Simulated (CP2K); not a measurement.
**CH2F2 (difluoromethane): AM1**

Aim: the energy change on altering one bond length of CH2F2 (difluoromethane) at AM1, from 2 runs. 

Program for the calculation: CP2K 2026.2.

2 further runs of the same task are left out: 2 that didn't finish.

**The experiment to reproduce.**

From NIST CCCBDB, for the gas: dipole moment 1.97 D.

The runs below are set against these values where they give the same quantity.

## Step 1: The molecule

CH2F2 has 5 atoms, charge 0, and is taken as a singlet. As SMILES, `FCF`. The coordinates come from a PBE0-D4/def2-TZVP relaxation.

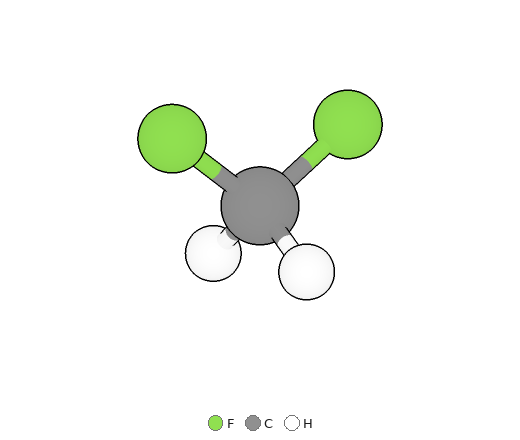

The structure, seen from a chosen angle (fluorine green, carbon grey, hydrogen white).

## Step 2: A single-point energy at AM1

Contents of molecule.xyz:

```xyz
5

F     -1.073300     0.191200     0.698300
C      0.010100    -0.016900    -0.082300
F      1.090500    -0.179200     0.713200
H     -0.142700    -0.932900    -0.659500
H      0.165300     0.864200    -0.711100
```

Contents of mol.inp:

```
&FORCE_EVAL
  METHOD QUICKSTEP
  &DFT
    CHARGE 0
    MULTIPLICITY 1
    &QS
      METHOD AM1
      EPS_DEFAULT 1.0E-10
      &SE
        &COULOMB
          CUTOFF [angstrom] 50
          RC_RANGE [angstrom] 0
        &END COULOMB
        &EXCHANGE
          CUTOFF [angstrom] 50
          RC_RANGE [angstrom] 0
        &END EXCHANGE
      &END SE
    &END QS
    ! cluster boundary conditions
    &POISSON
      PERIODIC NONE
      POISSON_SOLVER ANALYTIC
    &END POISSON
    ! SCF settings
    &SCF
      SCF_GUESS ATOMIC
      EPS_SCF 1.0E-06
      MAX_SCF 80
      ADDED_MOS 4
      &DIAGONALIZATION
        ALGORITHM STANDARD
      &END DIAGONALIZATION
      &MIXING
        METHOD DIRECT_P_MIXING
        ALPHA 0.4
      &END MIXING
    &END SCF
    &PRINT
      &MOMENTS
        PERIODIC F
        REFERENCE COM
        MAX_MOMENT 1
      &END MOMENTS
      &MO ON
        ENERGIES T
        OCCUPATION_NUMBERS T
        NDIGITS 6
        &EACH
          QS_SCF 0
        &END EACH
        ADD_LAST NUMERIC
      &END MO
      &HIRSHFELD OFF
      &END HIRSHFELD
    &END PRINT
  &END DFT
  &SUBSYS
    &CELL
      ABC [angstrom] 18.2 17.8 17.4
      PERIODIC NONE
    &END CELL
    &TOPOLOGY
      COORD_FILE_NAME molecule.xyz
      COORD_FILE_FORMAT XYZ
      &CENTER_COORDINATES
      &END CENTER_COORDINATES
    &END TOPOLOGY
  &END SUBSYS
&END FORCE_EVAL

&GLOBAL
  PROJECT mol
  RUN_TYPE ENERGY
  PRINT_LEVEL MEDIUM
&END GLOBAL
```

Started as:

```bash
OMP_NUM_THREADS=1 cp2k.psmp -i mol.inp -o mol.out
```

Output:

```text
CP2K| version string:                                       CP2K version 2026.2
[...]
 GLOBAL| Method name                                                        CP2K
[...]
 GLOBAL| Run type                                                         ENERGY
[...]
                             - Atoms:                                          5
[...]
                             - Spherical basis functions:                     14
[...]
 Number of electrons:                                                         20
[...]
     1 P_Mix/Diag. 0.40E+00    0.0     0.69415228       -37.7583194703 -3.78E+01
[...]
    14 DIIS/Diag.  0.30E-06    0.0     0.00000087       -41.4045799121 -1.54E-11
  *** SCF run converged in    14 steps ***
  Core-core repulsion energy [eV]:                           1064.98406780396499
  Core Hamiltonian energy [eV]:                             -1872.91953708861388
  Two-electron integral energy [eV]:                         -637.48089624415127
  Electronic energy [eV]:                                   -2191.65998521068923
  Total energy [eV]:                                        -1126.67591740672424
  Atomic reference energy [eV]:                              1121.75731367484582
  Heat of formation [kcal/mol]:                              -113.42570561183840
[...]
 SE_DIPOLE| Moment [Debye]         -0.00345319       0.05307651       1.82663285
 SE_DIPOLE| Derivative [a.u.]       0.00000000       0.00000000       0.00000000
 ENERGY| Total FORCE_EVAL ( QS ) energy [hartree]            -41.404579912067341
[...]
```

Wall time 1.6 s (1 thread of Intel Xeon Platinum 8488C (Sapphire Rapids), shared host); peak memory 0.19 GiB.

## Step 3: The distorted shape, same level

Contents of molecule.xyz:

```xyz
5

F     -1.259544    -0.866143     1.452876
C     -0.176144    -1.074243     0.672276
F      0.904256    -1.236543     1.467776
H     -0.328944    -1.990243     0.095076
H      0.165300     0.864200    -0.711100
```

Contents of calc.inp:

```
&GLOBAL
  PROJECT calc
  RUN_TYPE ENERGY
  PRINT_LEVEL MEDIUM
&END GLOBAL

&FORCE_EVAL
  METHOD QUICKSTEP
  &DFT
    CHARGE 0
    MULTIPLICITY 1
    &QS
      METHOD AM1
      EPS_DEFAULT 1.0E-10
      &SE
        &COULOMB
          CUTOFF [angstrom] 50
          RC_RANGE [angstrom] 0
        &END COULOMB
        &EXCHANGE
          CUTOFF [angstrom] 50
          RC_RANGE [angstrom] 0
        &END EXCHANGE
      &END SE
    &END QS
    &POISSON
      PERIODIC NONE
      POISSON_SOLVER ANALYTIC
    &END POISSON
    &SCF
      SCF_GUESS ATOMIC
      EPS_SCF 1.0E-06
      MAX_SCF 80
      ADDED_MOS 4
      &DIAGONALIZATION
        ALGORITHM STANDARD
      &END DIAGONALIZATION
      &MIXING
        METHOD DIRECT_P_MIXING
        ALPHA 0.4
      &END MIXING
    &END SCF
    &PRINT
      &MOMENTS
        PERIODIC F
        REFERENCE COM
        MAX_MOMENT 1
      &END MOMENTS
      &MO ON
        ENERGIES T
        OCCUPATION_NUMBERS T
        NDIGITS 6
        &EACH
          QS_SCF 0
        &END EACH
        ADD_LAST NUMERIC
      &END MO
      &HIRSHFELD OFF
      &END HIRSHFELD
    &END PRINT
  &END DFT
  &SUBSYS
    &CELL
      ABC [angstrom] 18.2 18.9 18.2
      PERIODIC NONE
    &END CELL
    &TOPOLOGY
      COORD_FILE_NAME molecule.xyz
      COORD_FILE_FORMAT XYZ
      &CENTER_COORDINATES
      &END CENTER_COORDINATES
    &END TOPOLOGY
  &END SUBSYS
&END FORCE_EVAL
```

Started as:

```bash
OMP_NUM_THREADS=1 cp2k.psmp -i calc.inp -o calc.out
```

Output:

```text
CP2K| version string:                                       CP2K version 2026.2
[...]
 GLOBAL| Method name                                                        CP2K
[...]
 GLOBAL| Run type                                                         ENERGY
[...]
                             - Atoms:                                          5
[...]
                             - Spherical basis functions:                     14
[...]
 Number of electrons:                                                         20
[...]
     1 P_Mix/Diag. 0.40E+00    0.0     0.67442813       -37.9163607129 -3.79E+01
[...]
    15 DIIS/Diag.  0.23E-06    0.0     0.00000066       -41.2073989493 -2.64E-11
  *** SCF run converged in    15 steps ***
  Core-core repulsion energy [eV]:                           1014.77529955333910
  Core Hamiltonian energy [eV]:                             -1863.36528278784340
  Two-electron integral energy [eV]:                         -545.44073460920811
  Electronic energy [eV]:                                   -2136.08565009244739
  Total energy [eV]:                                        -1121.31035053910864
  Atomic reference energy [eV]:                              1121.75731367484582
  Heat of formation [kcal/mol]:                                10.30721558740417
[...]
 SE_DIPOLE| Moment [Debye]          0.00854050       0.11654193       1.65804443
 SE_DIPOLE| Derivative [a.u.]       0.00000000       0.00000000       0.00000000
 ENERGY| Total FORCE_EVAL ( QS ) energy [hartree]            -41.207398949279849
[...]
```

Run time: 1.6 s. Hardware: 1 thread of Intel Xeon Platinum 8488C (Sapphire Rapids), shared host; peak memory 0.19 GiB.

## Step 4: What came out

Level: AM1.

| quantity | value |
| --- | --- |
| first shape: total energy | -41.40458 Eh |
| first shape: dipole moment | 1.83 D |
| first shape: HOMO energy | -12.02 eV |
| first shape: LUMO energy | 3.00 eV |
| first shape: HOMO–LUMO gap | 15.02 eV |
| first shape: heat of formation | -113.4 kcal/mol |
| distorted shape: total energy | -41.20740 Eh |
| distorted shape: dipole moment | 1.66 D |
| distorted shape: HOMO energy | -8.74 eV |
| distorted shape: LUMO energy | -1.83 eV |
| distorted shape: HOMO–LUMO gap | 6.91 eV |
| distorted shape: heat of formation | 10.3 kcal/mol |
| energy change with the C2–H5 bond stretched from 1.094 to 2.406 Å | 5.366 eV |

In words: One bond (distorted shape) is far stretched, which a spin-restricted single reference describes badly. With the C2–H5 bond stretched from 1.094 to 2.406 Å the energy rises by 5.37 eV (124 kcal/mol). The first shape isn't relaxed at this level, so the change isn't measured from a minimum. A restricted reference can't describe the breaking bond well at this length. Experiment gives 1.97 D for the dipole moment (NIST CCCBDB), so the computed value is 0.14 D (7 %) too low.
